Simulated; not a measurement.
# Run report: C, geometry relaxation (part 1 of 2)

System: C (P1, 8 atoms in the cell).
Method: DFT r2SCAN, scalar-relativistic, plane waves, PAW, no spin polarisation.

The structure derives from a Materials Project entry. It belongs to a series of runs on one base structure; here: all atoms moved at random, sigma 0.02 A a component; relaxed back.

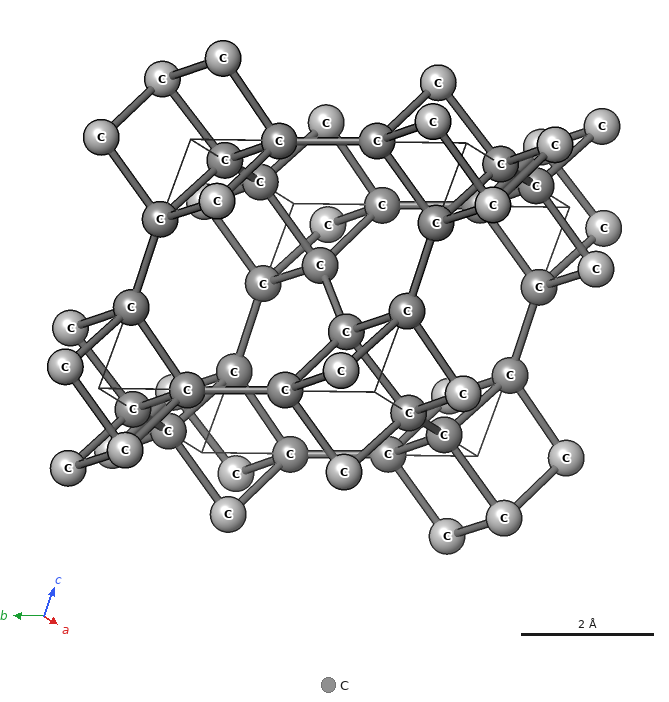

Fig. 1: The starting structure (ball-and-stick view of the cell of the calculation, seen at an oblique angle; neighbours outside the cell are drawn fainter). An atom can appear more than once, as a periodic image. Near neighbours in the periodic cell (some may lie outside the picture): C has 4 C at 1.44 to 1.65 Å.

Input file:
```yaml
crystal:
  lattice:
    - [-2.429108879, 2.429108879, 2.429108879]
    - [2.429108879, -2.429108879, 2.429108879]
    - [2.429108879, 2.429108879, -2.429108879]
  atoms:
    - { symbol: C, position: [0.3295824468, -0.000433468, 0.0006176434] }
    - { symbol: C, position: [0.6780659074, 0.6750515253, 0.6733445828] }
    - { symbol: C, position: [0.0069737105, 0.3284869851, 0.005021807] }
    - { symbol: C, position: [0.0002298516, -0.0092931003, 0.3250335796] }
    - { symbol: C, position: [-0.0022735226, 0.6769778756, -0.0028721835] }
    - { symbol: C, position: [0.3316829311, 0.333822671, 0.3225857921] }
    - { symbol: C, position: [0.6728528386, -0.0003884998, 0.0018289122] }
    - { symbol: C, position: [-0.0171141634, -0.0042239889, 0.6744398665] }
basis:
  ecutwfc: 500
kpoints:
  mp_grid: { grid: [6, 6, 6] }
hamiltonian:
  xc: r2scan
scf:
  occupations: { method: gaussian, width: 0.05 }
output:
  forces: true
  stress: true
  eigenvalues: true
relax:
  adjacent_minimum: "off"
  f_tol: 0.01
  max_steps: 80
  cell: { stress_tol: 0.1 }
```

Machine: 2 threads of Intel Xeon @ 2.50GHz (Skylake/Cascade Lake), 32 GiB of memory available, shared host.

Run as:
```bash
dft run input.yaml --threads 2 --pin off --max-ram 5120MiB --backend cpu --events-out ev --progress --plain --runs-dir out
```

Output:
```
Engine: dft, x86_64-unknown-linux-gnu
Pseudopotentials: kind: paw
Pseudopotential: C, paw, valence charge 4, recommended cutoff 500 eV (meta_gga), C.paw
Functional definition: r2SCAN
  parameter k0 = 0.174
  parameter k1 = 0.065
  parameter a1 = 4.9479
  exchange = r2scan_x(k0 = k0, k1 = k1, a1 = a1)
  correlation = r2scan_c
Crystal: 8 atoms, lattice volume = 57.333 Å³
Basis set: ecut = 500 eV, 1481 PW (Γ), exchange–correlation on 128×128×128 points (64 copies of the dense FFT grid, shifted against one another)
Bands: 24, of which v1, the nominal top of the filled ones, is band 16 counted from 1 (15 counted from 0)
Symmetry: 1 space group operations
Space group: P1 (ITA 1), of the structure as read, at distance tolerance 3.9e-5 Å
k-points: 112 of 216 (time reversal used)
Non-local potential: C, projectors of the file, l = 0: 2, l = 1: 2, l = 2: 1
PAW form: soft (Blöchl's): semilocal exchange-correlation on the pseudo side does not see the compensation charge
PAW frozen core: C, regenerated for the run's functional (the file was generated under x = pbe(κ = 0.804, μ = 0.2195149727645171), c = pbe(β = 0.06672455060314922))
PAW one-centre angular grid: C, 302 points (default); XC on 239 of its mesh's 2573 points in the sphere
Initial density: superposition of atomic densities (neutral atoms: chi_scale 0, normalization atom), corrected by the library's trained network
Initial wavefunctions: pseudopotential atomic-orbital guess
Functional: x = r2scan, c = r2scan; τ floored in thin density (d = 2e-4 eV/Å³)
SCF iter   1: F=—  HF=-2006.410158 eV  |F-HF|=—  |Δ(HF+E_count)|=         —  Δρ=1.34e-2  dr2=7.26e-2  dr2_τ=1.49e0  ethr=1.77e-3  ⟨swp⟩=6.3  Hψ=13588  notcnv=0  defer=21
preconditioner: auto → none  [insulator: Δε(μ)=2.643 eV  Ē_g=16.306 eV  σ=0.050 eV  W_gap=1.00  n_scr=12 (ndim 8)  ℏωp=27.7 eV  f_vac=0.000  D(μ)=0.00/eV (n_scr^D=0)  ε∞_Penn≈3.9]
SCF iter   2: F=—  HF=-2006.604740 eV  |F-HF|=—  |Δ(HF+E_count)|=   1.95e-1  Δρ=6.81e-3  dr2=9.98e-3  dr2_τ=4.75e-4  ethr=2.27e-4  ⟨swp⟩=2.4  Hψ=6182  notcnv=0  defer=153
SCF iter   3: F=—  HF=-2006.607924 eV  |F-HF|=—  |Δ(HF+E_count)|=   3.18e-3  Δρ=2.15e-3  dr2=1.19e-3  dr2_τ=1.72e-4  ethr=3.12e-5  ⟨swp⟩=1.6  Hψ=3166  notcnv=0  defer=153
SCF iter   4: F=—  HF=-2006.608223 eV  |F-HF|=—  |Δ(HF+E_count)|=   3.00e-4  Δρ=5.15e-4  dr2=2.06e-4  dr2_τ=2.86e-5  ethr=3.73e-6  ⟨swp⟩=2.2  Hψ=4012  notcnv=0  defer=153
SCF iter   5: F=—  HF=-2006.608171 eV  |F-HF|=—  |Δ(HF+E_count)|=   5.23e-5  Δρ=9.80e-5  dr2=2.47e-6  dr2_τ=2.04e-7  ethr=6.45e-7  ⟨swp⟩=2.1  Hψ=3800  notcnv=0  defer=153
SCF iter   6: F=—  HF=-2006.608171 eV  |F-HF|=—  |Δ(HF+E_count)|=   1.51e-7  Δρ=3.76e-5  dr2=3.73e-7  dr2_τ=4.16e-8  ethr=7.71e-9  ⟨swp⟩=2.0  Hψ=4334  notcnv=0  defer=153
SCF iter   7: F=-2006.608171 eV  HF=-2006.608171 eV  |F-HF|=2.96e-8  |Δ(HF+E_count)|=   1.91e-7  Δρ=1.18e-5  dr2=6.48e-8  dr2_τ=8.27e-9  ethr=3.13e-10  ⟨swp⟩=12.2  Hψ=13688  notcnv=0
SCF 1 converged in 7 iterations: F = -2006.608171 eV  dr2 = 6.48e-8
  greatest PAW one-centre occupation: 0.666 electrons in one spin orbital (limit 2), on the C atom at site 1 (counted from 0), in its partial waves of l = 0
relax step   1: F+E_penalty+E_count = -2006.60817114 eV  Δ(F+E_penalty+E_count) = +0.000e0 eV  max|allowed force component| = 2.347e0 eV/Å  Δτ_max = 0.0000 Å  P = +0.855 GPa  Ω = 57.333 Å³  (7 SCF iters, dr2 threshold 1.00e-7 eV, accepted)
Crystal: 8 atoms, lattice volume = 57.381 Å³
Initial density: handed on by an earlier stage of this run
Initial wavefunctions: those handed on with the density
iter 1 solved again at ethr=4.29e-5 eV; its pass at ethr=3.10e-3 eV (dr2=1.37e-2 eV) is discarded
SCF iter   1: F=—  HF=-2006.768237 eV  |F-HF|=—  |Δ(HF+E_count)|=         —  Δρ=6.14e-3  dr2=1.37e-2  dr2_τ=2.78e-2  ethr=4.29e-5  ⟨swp⟩=2.7  Hψ=17685  notcnv=0
preconditioner: auto → none  [insulator: Δε(μ)=2.858 eV  Ē_g=16.241 eV  σ=0.050 eV  W_gap=1.00  n_scr=12 (ndim 8)  ℏωp=27.7 eV  f_vac=0.018  D(μ)=0.00/eV (n_scr^D=0)  ε∞_Penn≈3.9]
SCF iter   2: F=—  HF=-2006.772248 eV  |F-HF|=—  |Δ(HF+E_count)|=   4.01e-3  Δρ=2.52e-3  dr2=1.75e-3  dr2_τ=2.44e-4  ethr=4.29e-5  ⟨swp⟩=2.1  Hψ=4901  notcnv=0
SCF iter   3: F=—  HF=-2006.772439 eV  |F-HF|=—  |Δ(HF+E_count)|=   1.91e-4  Δρ=1.20e-3  dr2=3.20e-4  dr2_τ=3.42e-5  ethr=5.47e-6  ⟨swp⟩=2.0  Hψ=4031  notcnv=0
SCF iter   4: F=—  HF=-2006.772590 eV  |F-HF|=—  |Δ(HF+E_count)|=   1.51e-4  Δρ=2.44e-4  dr2=1.34e-5  dr2_τ=1.40e-6  ethr=9.99e-7  ⟨swp⟩=2.1  Hψ=4420  notcnv=0
SCF iter   5: F=—  HF=-2006.772600 eV  |F-HF|=—  |Δ(HF+E_count)|=   9.99e-6  Δρ=7.32e-5  dr2=2.53e-6  dr2_τ=4.03e-7  ethr=4.17e-8  ⟨swp⟩=2.1  Hψ=4256  notcnv=0
SCF iter   6: F=-2006.772600 eV  HF=-2006.772600 eV  |F-HF|=6.43e-10  |Δ(HF+E_count)|=   1.86e-7  Δρ=2.10e-5  dr2=1.36e-7  dr2_τ=1.88e-8  ethr=2.50e-9  ⟨swp⟩=8.6  Hψ=14336  notcnv=0
SCF 2 converged in 6 iterations: F = -2006.772600 eV  dr2 = 1.36e-7
  greatest PAW one-centre occupation: 0.663 electrons in one spin orbital (limit 2), on the C atom at site 1 (counted from 0), in its partial waves of l = 0
relax step   2: F+E_penalty+E_count = -2006.77259964 eV  Δ(F+E_penalty+E_count) = -1.644e-1 eV  max|allowed force component| = 9.993e-1 eV/Å  Δτ_max = 0.0414 Å  P = +0.009 GPa  Ω = 57.381 Å³  energy of the carried Pulay correction = -1.404e-5 eV  (6 SCF iters, dr2 threshold 8.00e-7 eV, accepted)
Crystal: 8 atoms, lattice volume = 57.231 Å³
iter 1 solved again at ethr=5.39e-5 eV; its pass at ethr=3.10e-3 eV (dr2=1.72e-2 eV) is discarded
SCF iter   1: F=—  HF=-2006.821256 eV  |F-HF|=—  |Δ(HF+E_count)|=         —  Δρ=6.67e-3  dr2=1.70e-2  dr2_τ=2.81e-2  ethr=5.39e-5  ⟨swp⟩=2.7  Hψ=17613  notcnv=0
preconditioner: auto → none  [insulator: Δε(μ)=3.063 eV  Ē_g=16.280 eV  σ=0.050 eV  W_gap=1.00  n_scr=12 (ndim 8)  ℏωp=27.8 eV  f_vac=0.016  D(μ)=0.00/eV (n_scr^D=0)  ε∞_Penn≈3.9]
SCF iter   2: F=—  HF=-2006.825123 eV  |F-HF|=—  |Δ(HF+E_count)|=   3.87e-3  Δρ=2.71e-3  dr2=2.19e-3  dr2_τ=2.16e-4  ethr=5.31e-5  ⟨swp⟩=2.1  Hψ=4881  notcnv=0
SCF iter   3: F=—  HF=-2006.825220 eV  |F-HF|=—  |Δ(HF+E_count)|=   9.63e-5  Δρ=1.21e-3  dr2=3.80e-4  dr2_τ=4.42e-5  ethr=6.83e-6  ⟨swp⟩=2.0  Hψ=4034  notcnv=0
SCF iter   4: F=—  HF=-2006.825339 eV  |F-HF|=—  |Δ(HF+E_count)|=   1.19e-4  Δρ=2.63e-4  dr2=1.54e-5  dr2_τ=1.35e-6  ethr=1.19e-6  ⟨swp⟩=2.1  Hψ=4352  notcnv=0
SCF iter   5: F=—  HF=-2006.825351 eV  |F-HF|=—  |Δ(HF+E_count)|=   1.24e-5  Δρ=6.22e-5  dr2=1.70e-6  dr2_τ=1.83e-7  ethr=4.80e-8  ⟨swp⟩=2.1  Hψ=4313  notcnv=0
SCF iter   6: F=-2006.825351 eV  HF=-2006.825351 eV  |F-HF|=1.72e-7  |Δ(HF+E_count)|=   1.46e-7  Δρ=2.33e-5  dr2=3.04e-7  dr2_τ=4.19e-8  ethr=2.50e-9  ⟨swp⟩=8.9  Hψ=14420  notcnv=0
SCF 3 converged in 6 iterations: F = -2006.825351 eV  dr2 = 3.04e-7
  greatest PAW one-centre occupation: 0.662 electrons in one spin orbital (limit 2), on the C atom at site 2 (counted from 0), in its partial waves of l = 0
relax step   3: F+E_penalty+E_count = -2006.82535114 eV  Δ(F+E_penalty+E_count) = -5.275e-2 eV  max|allowed force component| = 1.707e-1 eV/Å  Δτ_max = 0.0268 Å  P = +0.619 GPa  Ω = 57.231 Å³  energy of the carried Pulay correction = +2.963e-5 eV  (6 SCF iters, dr2 threshold 8.00e-7 eV, accepted)
Crystal: 8 atoms, lattice volume = 57.337 Å³
iter 1 solved again at ethr=1.16e-6 eV; its pass at ethr=3.10e-3 eV (dr2=3.72e-4 eV) is discarded
SCF iter   1: F=—  HF=-2006.827020 eV  |F-HF|=—  |Δ(HF+E_count)|=         —  Δρ=9.65e-4  dr2=3.46e-4  dr2_τ=5.93e-4  ethr=1.16e-6  ⟨swp⟩=2.2  Hψ=16820  notcnv=0
preconditioner: auto → none  [insulator: Δε(μ)=3.068 eV  Ē_g=16.254 eV  σ=0.050 eV  W_gap=1.00  n_scr=12 (ndim 8)  ℏωp=27.7 eV  f_vac=0.018  D(μ)=0.00/eV (n_scr^D=0)  ε∞_Penn≈3.9]
SCF iter   2: F=—  HF=-2006.827168 eV  |F-HF|=—  |Δ(HF+E_count)|=   1.48e-4  Δρ=4.28e-4  dr2=4.80e-5  dr2_τ=3.08e-6  ethr=1.08e-6  ⟨swp⟩=2.3  Hψ=4069  notcnv=0
SCF iter   3: F=—  HF=-2006.827178 eV  |F-HF|=—  |Δ(HF+E_count)|=   9.48e-6  Δρ=1.58e-4  dr2=8.97e-6  dr2_τ=1.61e-6  ethr=1.50e-7  ⟨swp⟩=2.3  Hψ=4183  notcnv=0
SCF iter   4: F=-2006.827178 eV  HF=-2006.827178 eV  |F-HF|=1.96e-8  |Δ(HF+E_count)|=   6.75e-7  Δρ=4.37e-5  dr2=5.57e-7  dr2_τ=6.25e-8  ethr=2.50e-9  ⟨swp⟩=7.9  Hψ=15248  notcnv=0
SCF 4 converged in 4 iterations: F = -2006.827178 eV  dr2 = 5.57e-7
  greatest PAW one-centre occupation: 0.661 electrons in one spin orbital (limit 2), on the C atom at site 2 (counted from 0), in its partial waves of l = 0
relax step   4: F+E_penalty+E_count = -2006.82717837 eV  Δ(F+E_penalty+E_count) = -1.827e-3 eV  max|allowed force component| = 2.209e-3 eV/Å  Δτ_max = 0.0041 Å  P = -0.021 GPa  Ω = 57.337 Å³  energy of the carried Pulay correction = -1.349e-6 eV  (4 SCF iters, dr2 threshold 8.00e-7 eV, accepted)
Initial wavefunctions: pseudopotential atomic-orbital guess (no wavefunctions were taken with the density)
iter 1 solved again at ethr=2.56e-8 eV; its pass at ethr=3.10e-3 eV (dr2=8.20e-6 eV) is discarded
SCF iter   1: F=—  HF=-2006.827178 eV  |F-HF|=—  |Δ(HF+E_count)|=         —  Δρ=4.36e-5  dr2=5.58e-7  dr2_τ=6.26e-8  ethr=2.56e-8  ⟨swp⟩=3.6  Hψ=22174  notcnv=0
preconditioner: auto → none  [insulator: Δε(μ)=3.071 eV  Ē_g=16.257 eV  σ=0.050 eV  W_gap=1.00  n_scr=12 (ndim 8)  ℏωp=27.7 eV  f_vac=0.017  D(μ)=0.00/eV (n_scr^D=0)  ε∞_Penn≈3.9]
SCF iter   2: F=—  HF=-2006.827178 eV  |F-HF|=—  |Δ(HF+E_count)|=   4.41e-7  Δρ=2.17e-5  dr2=1.04e-7  dr2_τ=1.80e-8  ethr=1.74e-9  ⟨swp⟩=2.0  Hψ=3954  notcnv=0
SCF iter   3: F=—  HF=-2006.827179 eV  |F-HF|=—  |Δ(HF+E_count)|=   4.78e-8  Δρ=1.10e-5  dr2=2.45e-8  dr2_τ=1.73e-9  ethr=3.24e-10  ⟨swp⟩=2.2  Hψ=4022  notcnv=0
SCF iter   4: F=-2006.827179 eV  HF=-2006.827179 eV  |F-HF|=4.18e-11  |Δ(HF+E_count)|=   1.99e-8  Δρ=9.17e-7  dr2=3.03e-10  dr2_τ=3.40e-11  ethr=1.00e-12  ⟨swp⟩=6.4  Hψ=13946  notcnv=0
SCF 5 converged in 4 iterations: F = -2006.827179 eV  dr2 = 3.03e-10
relax step   5: F+E_penalty+E_count = -2006.82717853 eV  Δ(F+E_penalty+E_count) = -1.611e-7 eV  max|allowed force component| = 1.943e-3 eV/Å  Δτ_max = 0.0000 Å  P = -0.020 GPa  Ω = 57.337 Å³  stress off target by 3.84e-2 GPa  SCF on the basis re-selected at this cell (its energy is not comparable with the rows above)  (4 SCF iters)
```

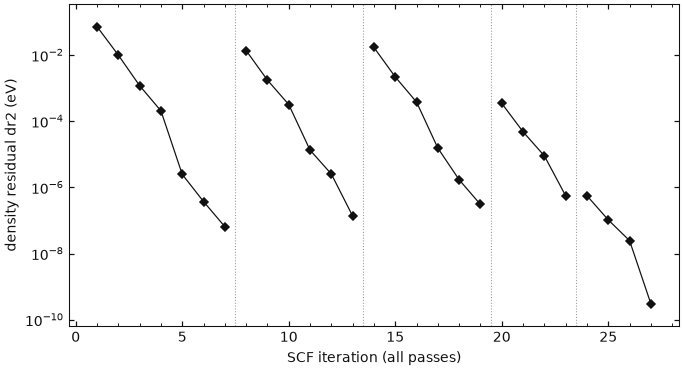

Fig. 2: Convergence of the self-consistent field: density residual dr2 against the SCF iteration. The dotted lines part the SCF passes of the relaxation: geometry steps, rejected trials and re-solves on a re-selected basis. The 5 passes take 4 to 7 iterations each, 27 in all.

The r2SCAN cell relaxation behind this (8 atoms in its input) took 2.3 min on 2 threads of Intel Xeon Platinum 8175M (Skylake/Cascade Lake). The machine was shared, so the time is rough. The program was a development build.
